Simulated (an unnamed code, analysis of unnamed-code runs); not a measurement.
# V_C-Ir_B in MgB2C2 (Pnnm), charge −1, part 2 of 2

Wanted: the geometry of V_C-Ir_B at charge −1 in MgB2C2 (Pnnm), and the states that it brings. We take a cell of 60 host atoms with 1 site emptied and 1 Ir put on a site of the host.

unnamed code; plane-wave PAW DFT, PBEsol; relaxation and single points of a defect supercell at fixed charge in a uniform background.

So far: Starting point; Geometry, PBEsol.

## Step 2: Geometry, PBEsol (continued)

Level of this step: plane-wave PAW DFT, PBEsol; relaxation of all atoms of a defect supercell at fixed charge in a uniform background; PAW set soft_1 (unnamed code).

Step by step:

```
step  energy less that of the first step (eV)  largest force component (eV/Å)
   1                                   0.0000                         27.7934
   2                                  -8.2049                         11.1753
   3                                 -10.6674                          5.7788
   4                                 -11.8194                          2.7999
   5                                 -12.3666                          0.7724
   6                                 -12.4992                          1.5120
   7                                 -12.4771                          0.6853
   8                                 -12.6060                          0.3198
   9                                 -12.5525                          1.0656
  10                                 -12.6159                          0.0431
  11                                 -12.6163                          0.0213
  12                                 -12.6158                          0.0681
  13                                 -12.6165                          0.0071
  14                                 -12.6165                          0.0023
```

Relaxation steps 7, 9, 12 were tried and not accepted.

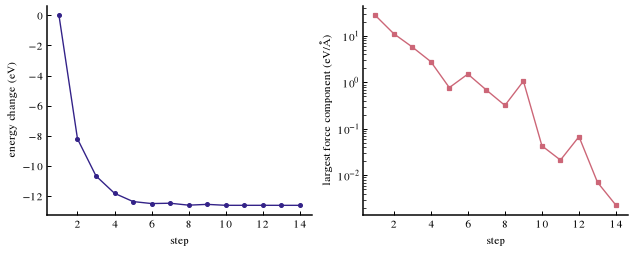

Energy and largest force along the relaxation.

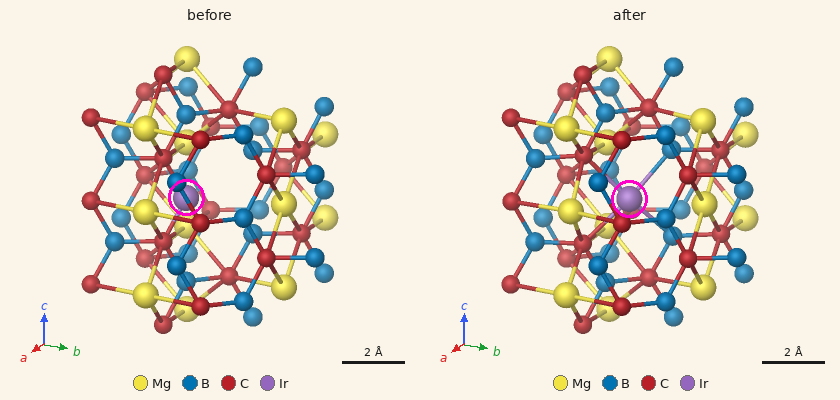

Before and after: the atoms that start within 5 Å of the centre. Ir28, which moves most, is ringed if it is among them.

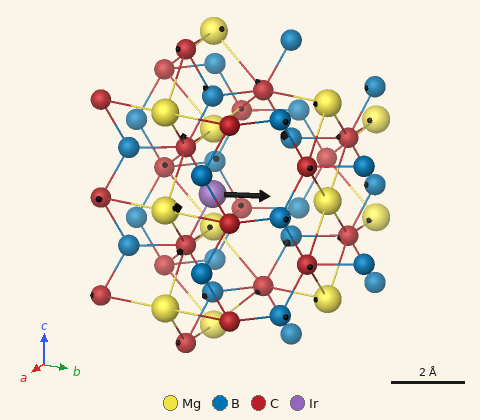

Displacements in the relaxation from the typed sites near the centre, exaggerated, the mean shift taken out; the longest in the cell stands for 0.72 Å.

The atoms that moved most (Å, from the sites as typed, ahead of the random displacement, the mean shift of all atoms taken out):

| atom | dx | dy | dz | length |
| --- | --- | --- | --- | --- |
| Ir28 | -0.713 | 0.101 | -0.048 | 0.722 |
| Mg21 | -0.149 | -0.070 | 0.004 | 0.164 |
| B48 | 0.109 | 0.094 | 0.062 | 0.156 |
| B29 | 0.066 | 0.081 | -0.054 | 0.118 |
| C39 | 0.046 | -0.051 | -0.079 | 0.105 |
| C59 | 0.012 | -0.038 | 0.089 | 0.097 |
| B47 | 0.047 | -0.032 | 0.057 | 0.080 |
| C33 | 0.034 | 0.072 | 0.004 | 0.080 |

The largest force component ends at 0.0023 eV/Å, within the tolerance of 0.01 eV/Å. The energy fell by 12.62 eV, counted from the randomly displaced start.

Neighbours of the ideal centre at the end:

```
atom  distance (Å)
Ir28         0.295
 B48         2.038
 B29         2.064
 C59         2.148
 C39         2.166
Mg43         2.264
Mg24         2.296
Mg22         2.769
```

## Step 3: Single point on the relaxed structure

This run also reports how far each state near the gap is spread, and the spin density at the nuclei.

qm1_M1.point/input.yaml reads:

```yaml
crystal:
  checkpoint: "../qm1_M1.relax_smeared.run"
  host: checkpoint
total_charge: -1
basis:
  ecutwfc: 420
  xc_grid: 2
hamiltonian:
  xc: pbesol
  pseudopotentials: { kind: paw, paw: { folder: soft_1 }, xc_functional: pbe }
kpoints:
  mp_grid: { grid: [1, 1, 1] }
magnetization:
  spin_polarized: true
  initial_magnetization: 1
  spin_locking: { lock_magnetization: hard }
scf:
  occupations: { method: fermi_dirac, width: 0.01 }
  max_iter: 100
output:
  forces: true
  eigenvalues: true
  charged_corrections:
    epsilon: [10.49, 6.47, 9.36]
    static_epsilon: [15.97, 10.3, 13.23]
    defect_position: [0.597848, 0.64776, 0.5]
  eigenstates: { localisation: true }
  populations: true
  efg: {}
checkpoint:
  read: "../qm1_M1.relax_smeared.run"
  write: "../qm1_M1.point.run"
  compress: false
  write_wavefunctions: false
  write_every: 100000
```

Started as:

```sh
> dft run input.yaml --threads 4 --pin off --max-ram 7536MiB --backend cpu --events-out ev --progress --plain --runs-dir out
```

Numbers of over 12 decimals in the logs are rounded to 6 here.

The log of the run:

```text
[...]
crystal.checkpoint: the structure is that of <dir>, a `relax` run, at its step 14: its result, under pbesol at a charge of -1 e; 59 atoms read, 0 with a starting moment; crystal.structure_sha256 for this input is
Ir: output.efg is read without spin–orbit coupling, which moves field gradients at and beside such atoms by some per cent and up to a factor of two; PAW files take it under magnetization.noncollinear and magnetization.spin_orbit
[...]
Crystal: 59 atoms, lattice volume = 549.435 Å³
Basis set: ecut = 420 eV, 10723 PW (Γ), exchange–correlation on 120×120×120 points (8 copies of the dense FFT grid, shifted against one another)
Bands: 209, of which v1, the nominal top of the filled ones, is band 150 counted from 1 (149 counted from 0)
Symmetry: 1 space group operations
[...]
k-points: 1
[...]
Starting moments: Σ|m| = 1 μB on 59 of 59 sites; this step starts from the density that it was given
[...]
SCF iter   1: F=—  HF=-43926.446496 eV  |F-HF|=—  |Δ(HF+E_count)|=         —  Δρ=4.35e-7 (↑4.35e-7 ↓3.69e-7)  dr2=6.62e-9  dr2_m=1.25e-10  M=1.000 μB ∫|m|=1.127 μB  β_m=0.30  ethr=7.01e-12  ⟨swp⟩=3.5  Hψ=1007  notcnv=0
[...]
spin=Collinear: Resta preconditioning applied to the charge; magnetization (m = ρ↑ − ρ↓) channel mixes plain (no charge-response kernel on spin).
SCF iter   2: F=-43926.446496 eV  HF=-43926.446496 eV  |F-HF|=1.46e-11  |Δ(HF+E_count)|=  7.28e-10  Δρ=2.03e-7 (↑2.03e-7 ↓1.74e-7)  dr2=5.10e-10  dr2_m=8.55e-11  M=1.000 μB ∫|m|=1.127 μB  ethr=2.21e-12  ⟨swp⟩=2.0  Hψ=725  notcnv=0
SCF 1 converged in 2 iterations: F = -43926.446496 eV  dr2 = 5.10e-10
[...]
SCF converged after 2 iterations
Magnetization: 1.0000 μB (150.0000 up, 149.0000 down)
Absolute magnetization: 1.1287 μB (∫|ρ↑−ρ↓|, with the PAW one-centre terms)
[...]
Per-site moments (μB) at R_I (Å): [(0.000767402, 0.939238), (0.000192404, 0.954435), (0.0014885, 0.944959), [... 56 left out ...]
Free energy (F): -43926.446496 eV
[...]
Internal energy: -43926.446496 eV  (E = F + TS)
E sigma→0 (E₀):  -43926.446496 eV
Fermi energy:    9.344336 (↑ 9.414468, ↓ 8.992204) eV
[...]
--- Forces (eV/Å), atoms counted from 1 ---
  atom   1  Mg    -0.00032326    -0.00009508     0.00003692
  atom   2  Mg     0.00005456    -0.00024563    -0.00002546
  [... 5 atoms left out ...]
  atom   8  B     -0.00006385     0.00048923     0.00066134
  [... 5 atoms left out ...]
  atom  14  C     -0.00112727     0.00058003     0.00225605
  [... 7 atoms left out ...]
  atom  22  Mg    -0.00030341     0.00033183    -0.00005837
  [... 1 atom left out ...]
  atom  24  Mg     0.00068221     0.00004521    -0.00042906
  [... 3 atoms left out ...]
  atom  28  Ir     0.00204960    -0.00140294     0.00192700
  atom  29  B      0.00074501     0.00007463    -0.00204012
  [... 9 atoms left out ...]
  atom  39  C     -0.00097135     0.00111694     0.00014647
  [... 3 atoms left out ...]
  atom  43  Mg    -0.00074679    -0.00047313     0.00019862
  [... 4 atoms left out ...]
  atom  48  B     -0.00044577     0.00196218     0.00164394
  [... 10 atoms left out ...]
  atom  59  C      0.00101853    -0.00022129    -0.00218993
  max |Σ_I F_I| component: 9.58e-6 eV/Å
--- PAW observables at the nuclei: V_zz in 10²¹ V/m², potentials from the cell's mean, atoms counted from 1 ---
  [... 14 lines on atoms farther from the defect left out ...]
  atom   8  B  V_zz =    +2.998617   η = 0.1100   by run symmetry: allowed
            electrostatic potential = -325.827293 V   contact ρ = 482.666416 e/Å³   contact ρ_s (e/Å³): all electrons +0.071265, valence +0.080517
  [... 10 lines on atoms farther from the defect left out ...]
  atom  14  C  V_zz =    +2.535578   η = 0.0692   by run symmetry: allowed
[...]
atom  22  Mg V_zz =    -0.834503   η = 0.1113   by run symmetry: allowed
[...]
atom  24  Mg V_zz =    -1.817202   η = 0.6204   by run symmetry: allowed
[...]
atom  28  Ir V_zz =   +79.325704   η = 0.7798   by run symmetry: allowed
[...]
atom  29  B  V_zz =    +2.914935   η = 0.1437   by run symmetry: allowed
[...]
atom  39  C  V_zz =    +2.981108   η = 0.4897   by run symmetry: allowed
[...]
atom  43  Mg V_zz =    -1.748840   η = 0.5870   by run symmetry: allowed
[...]
atom  48  B  V_zz =    +2.927626   η = 0.0415   by run symmetry: allowed
[...]
atom  59  C  V_zz =    +2.860068   η = 0.6697   by run symmetry: allowed
[...]
F Makov-Payne    = n/a  (the rows are of the electrons' constant alone; dft place-levels tells what screens the charge)
[...]
--- Band table (eV) ---
[...]
--- Löwdin populations: 59 sites ---
  site symbol       q [e]    m [muB]
     0     Mg      8.3222    -0.0003
     1     Mg      8.3195     0.0002
  [... 5 atoms left out ...]
     7      B      3.1920     0.0013
  [... 5 atoms left out ...]
    13      C      4.6300     0.0538
  [... 7 atoms left out ...]
    21     Mg      8.3712    -0.0007
  [... 1 atom left out ...]
    23     Mg      8.4040     0.0079
  [... 3 atoms left out ...]
    27     Ir     16.8202     0.0873
    28      B      3.4607     0.1423
  [... 9 atoms left out ...]
    38      C      4.7679     0.1671
  [... 3 atoms left out ...]
    42     Mg      8.4034     0.0066
  [... 4 atoms left out ...]
    47      B      3.4730     0.1252
  [... 10 atoms left out ...]
    58      C      4.7744     0.1678
  spilling = 0.005527 (of n_electrons = 299.000000)
```

Run time: 10 s. Hardware: 4 threads of Arm Neoverse V1, shared host; peak memory 0.97 GiB.

From eigenstates.tsv, first k-point; energies on the run's zero. The participation number counts the atoms that a state is spread over, of 59; bands count from 0.

```csv
spin,band,energy (eV),occupation,participation,largest share on,share
down,143,7.761,1.00,23.1,Ir28,0.13
down,144,7.896,1.00,17.1,Ir28,0.21
down,145,7.934,1.00,31.9,Ir28,0.05
down,146,7.998,1.00,9.6,Ir28,0.30
down,147,8.268,1.00,8.5,Ir28,0.32
down,148,8.501,1.00,11.8,Ir28,0.27
down,149,9.483,0.00,14.4,Ir28,0.14
down,150,9.651,0.00,25.0,Ir28,0.12
down,151,10.066,0.00,33.9,B6,0.06
down,152,10.175,0.00,43.9,B9,0.06
down,153,10.546,0.00,24.0,C33,0.09
up,144,7.836,1.00,15.0,Ir28,0.23
up,145,7.925,1.00,28.6,Ir28,0.08
up,146,7.938,1.00,15.3,Ir28,0.23
up,147,8.217,1.00,8.5,Ir28,0.32
up,148,8.460,1.00,13.8,Ir28,0.24
up,149,9.206,1.00,13.0,Ir28,0.15
up,150,9.623,0.00,24.7,Ir28,0.12
up,151,10.014,0.00,33.7,B6,0.06
up,152,10.158,0.00,44.2,B9,0.06
up,153,10.519,0.00,24.2,Ir28,0.09
up,154,10.924,0.00,29.7,B30,0.07
```

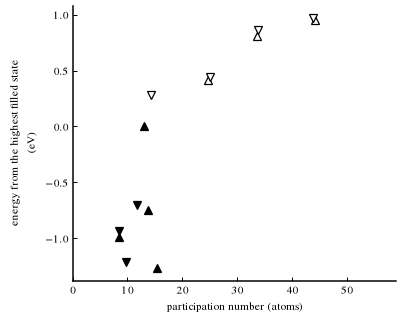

States next to the filling edge at the first k-point: energy against spread. Filled marks are occupied, open marks empty; triangles up and down are the spins.

Under PBEsol at the zone centre alone, the highest filled state is spin up, spread over 13 of 59 atoms, and the lowest empty one, 0.28 eV above it, is spin down, spread over 14 of 59 atoms.

Löwdin populations of the atoms near the centre, and their excess over far atoms of the same element, which can also hold differences between inequivalent host sites (the log counts sites from 0):

```
atom  distance from the centre (Å)  electrons  excess
Ir28                          0.29     16.820       -
 B48                          2.04      3.473   0.295
 B29                          2.06      3.461   0.283
 C59                          2.15      4.774   0.147
 C39                          2.17      4.768   0.141
Mg43                          2.26      8.403   0.078
Mg24                          2.30      8.404   0.079
Mg22                          2.77      8.371   0.046
```

The largest moments in the atoms' spheres: C39 0.07, C59 0.07, Ir28 0.06, B29 0.05, B48 0.04, C14 0.04 μB.

Contact couplings A = (2/3) μ0 ge μB gN μN ρs / (2S h), for each element's most abundant magnetic isotope:

```csv
atom,isotope,distance from the centre (Å),contact spin density (e/Å³),A (MHz)
B29,11B,2.06,0.214,45.5
C59,13C,2.15,0.261,43.5
C39,13C,2.17,0.251,41.7
B48,11B,2.04,0.179,38.0
C14,13C,2.92,0.150,24.9
B8,11B,2.92,0.0713,15.1
C58,13C,3.32,0.0348,5.8
B49,11B,3.38,0.0250,5.3
Ir28,193Ir,0.29,-0.332,-4.3
Mg24,25Mg,2.30,0.0693,-2.8
```

From the caveats of place-levels on the PBEsol run of this state at the zone centre alone, each cut to its opening words:

- charge −1 (1 μB): it parts from the run at its places by a charge that spreads by about 1.9 Å along one vector (1.4 Å or more is wide), by its potential at epsilon [10.49, 6.47, [...]
- charge −1 (1 μB): its only k-point is the zone centre, where a defect's energies can be off by tenths of an eV or more
- charge −1 (1 μB): its displacements don't fall off away from the defect: farther atoms stand 0.041 Å off the host's places
- charge −1 (1 μB): flagged: stability check not made

## Step 4: Summary of results

| Property | Result |
| --- | --- |
| charge | −1 |
| total moment | 1.00 μB, locked in the input |
| energy gained in the first finished relaxation of this state as set up | 12.62 eV, from the randomly displaced start |
| largest displacement from the ideal sites | 0.72 Å |
| atoms nearest to the centre | Ir 0.29, B 2.04, B 2.06, C 2.15, C 2.17, Mg 2.26, Mg 2.30 Å |
| correction by place-levels, image charge and alignment (PBEsol) | -0.20 eV |
| highest filled state at the first k-point | spin up, spread over 13 of 59 atoms |
| lowest empty state at the first k-point | 0.28 eV above it, spin down, spread over 14 of 59 atoms |
| largest contact hyperfine coupling | 45 MHz (11B, B29) |

In words: At charge −1 the cell relaxes by 12.62 eV from its start (a figure that depends in part on that start) in its first finished relaxation; after the last one (PBEsol) atoms stand up to 0.72 Å from the ideal sites; at the first k-point the highest filled state is spread over 13 of 59 atoms and the lowest empty one lies 0.28 eV above it. place-levels (PBEsol) holds charge −1 at 1 μB, and puts (0/−1) at 1.12 eV above the valence top, with a gap of 1.25 eV. The energy fell by 12.617 eV from the randomly displaced start; against the sites as typed, Ir28 ends farthest off, by 0.72 Å, once the mean shift is taken out. Against a neutral run at the same places, place-levels reads the difference in charge as wide (1.91 Å where it is widest against the cell, wide from 1.44 Å); the carrier so read can be that of either run. What this leaves open: sampling at the zone centre alone can move energies of charged and open-shell states by tenths of an eV or more in cells of this size; the images are only 8.3 Å apart; PBEsol makes the gap too small and tends to spread out bound carriers; spin–orbit coupling, which can matter with heavy atoms, is left out.

[Logs are printed without paths, hosts, clocks, repeated set-up lines and the standing remarks that a program may print on its own settings, such as how far it seeks lower states.]

[Hosts, paths, dates, database ids (printed as entryN), source tags and the programs' standing remarks are cut or masked in the printed files.]

[A defect's name tells the site on which it was built; relaxed atoms can leave that site.]

[For some hosts the program warned that the k-mesh of the response run may be too coarse for force constants and the static dielectric constant; such warnings are not shown here.]
